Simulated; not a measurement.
**MgTiMnO4: parallel and opposed starts**

Does MgTiMnO4 prefer parallel or opposed moments?

Program: an electronic-structure code. Level of theory: PBEsol with U = 5.2 eV on Mn d and U = 3.9 eV on Ti d; plane-wave spin-polarised DFT, collinear, default PAW files, self-consistent single point. Results are calculated unless marked as measured.

## 1. Starting point

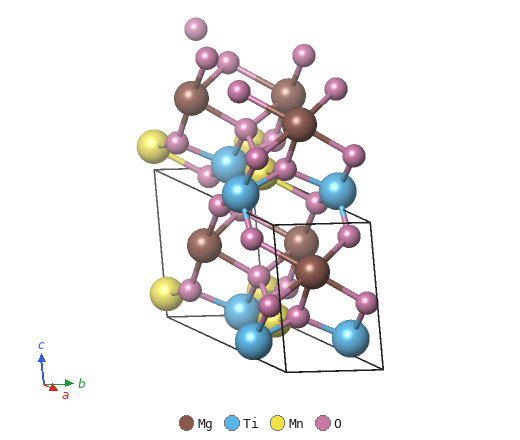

Start, viewed slightly off an axis; magnesium brown, titanium blue, manganese yellow, oxygen pink. 1×1×2 cells are drawn. This picture shows the conventional cell, with its axes. Bonds to atoms that aren't drawn are left out. Some periodic images of atoms are drawn too.

Coordinates:

```cif
data_structure
_symmetry_space_group_name_H-M 'Cm'
_symmetry_Int_Tables_number 8
_cell_length_a 11.0551
_cell_length_b 3.5012
_cell_length_c 5.0304
_cell_angle_alpha 90.000
_cell_angle_beta 109.745
_cell_angle_gamma 90.000
_cell_volume 183.26
loop_
_atom_site_label
_atom_site_type_symbol
_atom_site_symmetry_multiplicity
_atom_site_Wyckoff_symbol
_atom_site_fract_x
_atom_site_fract_y
_atom_site_fract_z
_atom_site_occupancy
Mg1 Mg 2 a 0.88153 0.50000 0.62796 1
Ti1 Ti 2 a 0.73934 0.00000 0.11323 1
Mn1 Mn 2 a 0.51620 0.50000 0.16261 1
O1 O 2 a 0.90878 0.00000 0.41803 1
O2 O 2 a 0.80340 0.00000 0.83171 1
O3 O 2 a 0.54798 0.00000 0.96269 1
O4 O 2 a 0.72182 0.50000 0.26472 1
```

## 2. Start 1: ferro ++

The density is converged from the given moments; the state reached depends on that start.

All moments start parallel, the simplest order.

input.yaml reads:

```yaml
crystal:
  lattice:
    - [5.5275376132, -1.750623382, 0.0]
    - [5.5275376132, 1.750623382, 0.0]
    - [-1.69947834, 0.0, 4.734617032]
  atoms:
    - { symbol: Mg, position: [0.61846779, 0.61846779, 0.37204442] }
    - { symbol: Ti, position: [0.26065716, 0.26065716, 0.88677178], spin: 1.0 }
    - { symbol: Mn, position: [0.98380291, 0.98380291, 0.83738565], spin: 4.5 }
    - { symbol: O, position: [0.09122331, 0.09122331, 0.5819652] }
    - { symbol: O, position: [0.19659959, 0.19659959, 0.16828637] }
    - { symbol: O, position: [0.45202304, 0.45202304, 0.0373139] }
    - { symbol: O, position: [0.77817875, 0.77817875, 0.73528068] }
magnetization:
  spin_polarized: true
kpoints:
  mp_grid: { grid: [8, 8, 6] }
hamiltonian:
  xc: pbesol
  hubbard:
    sites:
      - { species: Mn, l: d, u_eff: 5.2 }
      - { species: Ti, l: d, u_eff: 3.9 }
    projectors: ortho-atomic
scf:
  occupations: { method: fermi_dirac, width: 0.1 }
checkpoint:
  write: ground.run
  compress: false
  write_wavefunctions: false
  write_every: 100000
```

Started as:

```console
$ dft run input.yaml --threads 4 --pin off --max-ram 8192MiB --backend cpu --events-out ev --progress --plain --runs-dir out
```

Numbers of over 12 decimals in the logs are rounded to 6 here.

The log of the run:

```text
Engine: dft, aarch64-unknown-linux-gnu
Pseudopotentials: kind: paw
Pseudopotential: Mg, paw, valence charge 10, recommended cutoff 420 eV (normal), Mg.paw
Pseudopotential: Ti, paw, valence charge 12, recommended cutoff 420 eV (normal), Ti.paw
Pseudopotential: Mn, paw, valence charge 15, recommended cutoff 420 eV (normal), Mn.paw
Pseudopotential: O, paw, valence charge 6, recommended cutoff 420 eV (normal), O.paw
Functional definition: PBEsol
  exchange = pbesol_x
  correlation = pbesol_c
Crystal: 7 atoms, lattice volume = 91.630 Å³
Basis set: ecut = 420 eV, 1803 PW (Γ)
Bands: 41, of which v1, the nominal top of the filled ones, is band 31 counted from 1 (30 counted from 0)
Symmetry: 2 space group operations
Space group: Cm (ITA 8), of the structure as read, at distance tolerance 4.5e-5 Å
Magnetic group: BNS 8.32 (UNI 39), of the structure as read, at distance tolerance 4.5e-5 Å
k-points: 114 of 384 (time reversal used)
Non-local potential: Mg, projectors of the file, l = 0: 3, l = 1: 2, l = 2: 1
Non-local potential: Ti, projectors of the file, l = 0: 3, l = 1: 2, l = 2: 3, l = 3: 1
Non-local potential: Mn, projectors of the file, l = 0: 3, l = 1: 2, l = 2: 3, l = 3: 1
Non-local potential: O, projectors of the file, l = 0: 2, l = 1: 2, l = 2: 1
PAW form: soft (Blöchl's): semilocal exchange-correlation on the pseudo side does not see the compensation charge
PAW frozen core: Mg, regenerated for the run's functional, and the local potential with it (the file was generated under x = pbe(κ = 0.804, μ = 0.219515), c = pbe(β = 0.066725))
PAW frozen core: Ti, regenerated for the run's functional, and the local potential with it (the file was generated under x = pbe(κ = 0.804, μ = 0.219515), c = pbe(β = 0.066725))
PAW frozen core: Mn, regenerated for the run's functional, and the local potential with it (the file was generated under x = pbe(κ = 0.804, μ = 0.219515), c = pbe(β = 0.066725))
PAW frozen core: O, regenerated for the run's functional, and the local potential with it (the file was generated under x = pbe(κ = 0.804, μ = 0.219515), c = pbe(β = 0.066725))
PAW one-centre angular grid: Mg, 110 points (default); XC on 64 Gauss nodes
PAW one-centre angular grid: Ti, 590 points (default); XC on 64 Gauss nodes
PAW one-centre angular grid: Mn, 590 points (default); XC on 64 Gauss nodes
PAW one-centre angular grid: O, 110 points (default); XC on 64 Gauss nodes
Initial density: superposition of atomic densities (chi_scale 0.1, normalization cell, long waves kept (reshape's long-wave potential 0.07 eV rms))
Starting moments: Σ|m| = 5.5 μB on 2 of 7 sites
Initial wavefunctions: pseudopotential atomic-orbital guess
Functional: x = pbesol(κ = 0.804, μ = 0.123457), c = pbesol(β = 0.046)
SCF iter   1: F=—  HF=-10502.599120 eV  |F-HF|=—  |Δ(HF+E_count)|=         —  Δρ=7.47e-2 (↑7.47e-2 ↓5.47e-2)  dr2=1.31e1  dr2_m=6.05e-1  M=5.000 μB ∫|m|=5.061 μB  β_m=0.30  ethr=3.10e-3  ⟨swp⟩=6.1  Hψ=34084  notcnv=0
preconditioner: auto → Resta (q_TF=auto, 2.549 Å⁻¹)  ε∞=5.4  [insulator: Δε(μ)=1.556 eV  Ē_g=11.232 eV  σ=0.100 eV  W_gap=1.00  n_scr=26 (ndim 8)  ℏωp=23.6 eV  f_vac=0.050  D(μ)=0.00/eV (n_scr^D=0)  ε∞_Penn≈5.4]
spin=Collinear: Resta preconditioning applied to the charge; magnetization (m = ρ↑ − ρ↓) channel mixes plain (no charge-response kernel on spin).
SCF iter   2: F=—  HF=-10500.549788 eV  |F-HF|=—  |Δ(HF+E_count)|=    2.05e0  Δρ=3.96e-2 (↑3.96e-2 ↓2.61e-2)  dr2=2.89e0  dr2_m=4.08e-1  M=5.000 μB ∫|m|=5.118 μB  β_m=0.30  ethr=3.10e-3  ⟨swp⟩=2.5  Hψ=20925  notcnv=0  defer=453
SCF iter   3: F=—  HF=-10500.195251 eV  |F-HF|=—  |Δ(HF+E_count)|=   3.55e-1  Δρ=2.01e-2 (↑2.01e-2 ↓1.99e-2)  dr2=7.43e-1  dr2_m=1.97e-1  M=5.000 μB ∫|m|=5.123 μB  β_m=0.30  ethr=3.10e-3  ⟨swp⟩=3.3  Hψ=17777  notcnv=0  defer=345
SCF iter   4: F=—  HF=-10500.184820 eV  |F-HF|=—  |Δ(HF+E_count)|=   1.04e-2  Δρ=1.36e-2 (↑1.30e-2 ↓1.36e-2)  dr2=1.66e-1  dr2_m=1.09e-1  M=5.000 μB ∫|m|=5.103 μB  β_m=0.30  ethr=1.22e-3  ⟨swp⟩=3.1  Hψ=17160  notcnv=0  defer=341
SCF iter   5: F=—  HF=-10500.253115 eV  |F-HF|=—  |Δ(HF+E_count)|=   6.83e-2  Δρ=9.63e-3 (↑9.63e-3 ↓9.09e-3)  dr2=3.52e-2  dr2_m=6.56e-2  M=5.000 μB ∫|m|=5.082 μB  β_m=0.30  ethr=2.72e-4  ⟨swp⟩=2.3  Hψ=16652  notcnv=0  defer=318
SCF iter   6: F=—  HF=-10500.294939 eV  |F-HF|=—  |Δ(HF+E_count)|=   4.18e-2  Δρ=7.00e-3 (↑6.97e-3 ↓7.00e-3)  dr2=9.92e-3  dr2_m=3.86e-2  M=5.000 μB ∫|m|=5.066 μB  β_m=0.30  ethr=5.78e-5  ⟨swp⟩=2.6  Hψ=15168  notcnv=0  defer=318
SCF iter   7: F=—  HF=-10500.319379 eV  |F-HF|=—  |Δ(HF+E_count)|=   2.44e-2  Δρ=5.41e-3 (↑5.41e-3 ↓5.25e-3)  dr2=1.76e-3  dr2_m=2.32e-2  M=5.000 μB ∫|m|=5.052 μB  β_m=0.30  ethr=1.63e-5  ⟨swp⟩=2.0  Hψ=15662  notcnv=0  defer=317
Mixer restart at iter 7: flushing history
spin-set hold released at iteration 7 (site moments contracting): the magnetisation degrees of freedom join the quasi-Newton model from the next iteration; the mixer history was flushed
SCF iter   8: F=—  HF=-10500.333046 eV  |F-HF|=—  |Δ(HF+E_count)|=   1.37e-2  Δρ=4.10e-3 (↑4.09e-3 ↓4.10e-3)  dr2=1.04e-3  dr2_m=1.38e-2  M=5.000 μB ∫|m|=5.043 μB  β_m=0.65  ethr=2.88e-6  ⟨swp⟩=2.0  Hψ=15303  notcnv=0  defer=317
SCF iter   9: F=—  HF=-10500.352891 eV  |F-HF|=—  |Δ(HF+E_count)|=   1.98e-2  Δρ=9.01e-4 (↑9.01e-4 ↓6.58e-4)  dr2=3.09e-4  dr2_m=4.54e-4  M=5.000 μB ∫|m|=5.024 μB  β_m=0.77  ethr=1.71e-6  ⟨swp⟩=2.0  Hψ=17080  notcnv=0  defer=317
SCF iter  10: F=—  HF=-10500.353449 eV  |F-HF|=—  |Δ(HF+E_count)|=   5.58e-4  Δρ=5.65e-4 (↑3.05e-4 ↓5.65e-4)  dr2=3.28e-4  dr2_m=9.85e-5  M=5.000 μB ∫|m|=5.024 μB  β_m=0.79  ethr=5.07e-7  ⟨swp⟩=2.0  Hψ=16060  notcnv=0  defer=316
SCF iter  11: F=—  HF=-10500.353562 eV  |F-HF|=—  |Δ(HF+E_count)|=   1.13e-4  Δρ=2.90e-4 (↑2.90e-4 ↓1.46e-4)  dr2=1.65e-4  dr2_m=7.31e-6  M=5.000 μB ∫|m|=5.024 μB  β_m=0.68  ethr=5.07e-7  ⟨swp⟩=2.0  Hψ=13339  notcnv=0  defer=316
SCF iter  12: F=—  HF=-10500.353548 eV  |F-HF|=—  |Δ(HF+E_count)|=   1.42e-5  Δρ=5.38e-5 (↑5.23e-5 ↓5.38e-5)  dr2=7.00e-6  dr2_m=1.43e-6  M=5.000 μB ∫|m|=5.024 μB  β_m=0.73  ethr=2.71e-7  ⟨swp⟩=2.3  Hψ=12800  notcnv=0  defer=316
SCF iter  13: F=—  HF=-10500.353552 eV  |F-HF|=—  |Δ(HF+E_count)|=   3.71e-6  Δρ=2.09e-5 (↑2.09e-5 ↓1.97e-5)  dr2=2.16e-6  dr2_m=1.26e-7  M=5.000 μB ∫|m|=5.024 μB  β_m=0.87  ethr=1.15e-8  ⟨swp⟩=2.0  Hψ=14138  notcnv=0  defer=317
SCF iter  14: F=—  HF=-10500.353553 eV  |F-HF|=—  |Δ(HF+E_count)|=   1.74e-6  Δρ=2.22e-5 (↑2.22e-5 ↓1.83e-5)  dr2=1.43e-6  dr2_m=1.72e-8  M=5.000 μB ∫|m|=5.024 μB  β_m=0.74  ethr=3.53e-9  ⟨swp⟩=2.0  Hψ=13131  notcnv=0  defer=317
SCF iter  15: F=—  HF=-10500.353554 eV  |F-HF|=—  |Δ(HF+E_count)|=   1.12e-7  Δρ=5.42e-6 (↑5.42e-6 ↓5.28e-6)  dr2=1.11e-7  dr2_m=1.34e-8  M=5.000 μB ∫|m|=5.024 μB  β_m=0.87  ethr=2.35e-9  ⟨swp⟩=2.0  Hψ=12848  notcnv=0  defer=317
SCF iter  16: F=-10500.353554 eV  HF=-10500.353554 eV  |F-HF|=1.43e-9  |Δ(HF+E_count)|=   1.49e-7  Δρ=2.70e-6 (↑1.27e-6 ↓2.70e-6)  dr2=1.57e-8  dr2_m=9.48e-10  M=5.000 μB ∫|m|=5.024 μB  ethr=1.64e-10  ⟨swp⟩=2.4  Hψ=17107  notcnv=0
SCF 1 converged in 16 iterations: F = -10500.353554 eV  dr2 = 1.57e-8
  greatest PAW one-centre occupation: 1.004 electrons in one spin orbital (limit 2), on the Mn atom at site 2 (counted from 0), in its partial waves of l = 1
SCF converged after 16 iterations
Magnetization: 5.0000 μB (33.0000 up, 28.0000 down)
Absolute magnetization: 5.0247 μB (∫|ρ↑−ρ↓|, with the PAW one-centre terms)
Spin contamination: 0.0100 ħ² per cell (⟨S²⟩ above its minimum at these occupations)
Per-site moments (μB) at R_I (Å): [(0.00158454, 0.838054), (0.014053, 0.736115), (4.039543, 0.834445), (0.015786, 0.816597), (0.023464, 0.736115), (0.050317, 0.821547), (0.020403, 0.802276)]
Free energy (F): -10500.353554 eV
Harris-Foulkes:  -10500.353554 eV  (|F-HF|=1.43e-9)
Internal energy: -10500.353553 eV  (E = F + TS)
E sigma→0 (E₀):  -10500.353553 eV
Entropy (-TS):   -0.000001 eV (-0.000 meV/atom)
Fermi energy:    8.256857 eV
--- Per-component energies (eV) ---
  E_band       = -944.404444
  E_kinetic    = 1346.046501
  E_local      = -6923.080261  (includes V_loc(G=0)·N_el)
  E_nonlocal   = 547.815304
  E_hartree    = 2706.584037
  E_xc         = -527.879742
  E_vxc        = -675.319324  (∫ρ·V_xc dr)
  E_hubbard    = 4.086711  (on-site DFT+U / exact-exchange correction)
  E_vhub       = -9.840196  (the Hubbard potential's part of the band-sum identity)
  E_paw        = -3187.673287  (= ΣΔE_a)
  E_vpaw       = -643.199986  (= ΣTr[D̂ρ^β])
  E_aug_tail   = 0.010013  (compensation charges beyond the density's cutoff)
  E_ewald      = -4466.771879
  E_core_change = 0.509049  (= ΣΔE_core)
  E_smearing   = -0.000001  (= −TS)
  E_closure    = -0.000000  (closes the sum)
  Σ components = -10500.353554   (vs F -10500.353554, Δ=0.00e0)
Occupation matrices written to <dir>
```

It took 38 s on 4 threads of Arm Neoverse V1, shared host; peak memory 0.96 GiB.

Site moment by atom:

```csv
atom,site moment (μB)
Mg1,0.00
Ti2,0.01
Mn3,4.04
O4,0.02
O5,0.02
O6,0.05
O7,0.02
```

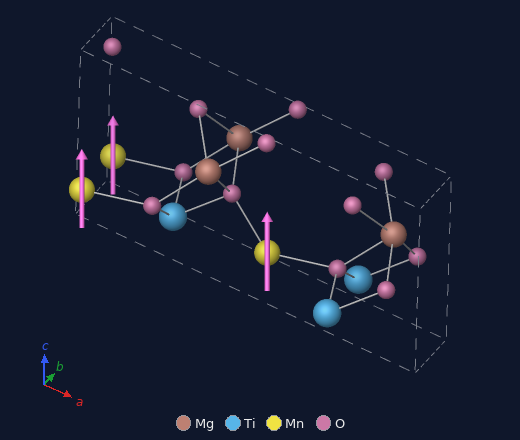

Site moment as arrows, the longest 4.04 μB. Up and down stand for the sign. Arrows give size and sign along the axis of quantisation, drawn up and down the page. Bonds to atoms that aren't drawn are left out. Some periodic images of atoms are drawn too.

The run ends ferromagnetic, with moments up to 4.04 μB; some typed moments fell under 0.15 μB.

(Part 1 of 3 ends here.)

[Logs and program files are shortened in this print: banners, set-up blocks, solver, clock and traceback lines can be left out without a mark of their own.]

[Logs are printed without paths, hosts, clocks, repeated set-up lines and the standing remarks that a program may print on its own settings, such as how far it seeks lower states.]

[Hosts, paths, dates, database ids (printed as entryN), source tags and the programs' standing remarks are cut or masked in the printed files.]

[Where a cell is said to come from a database of computed structures, the database is the Materials Project.]
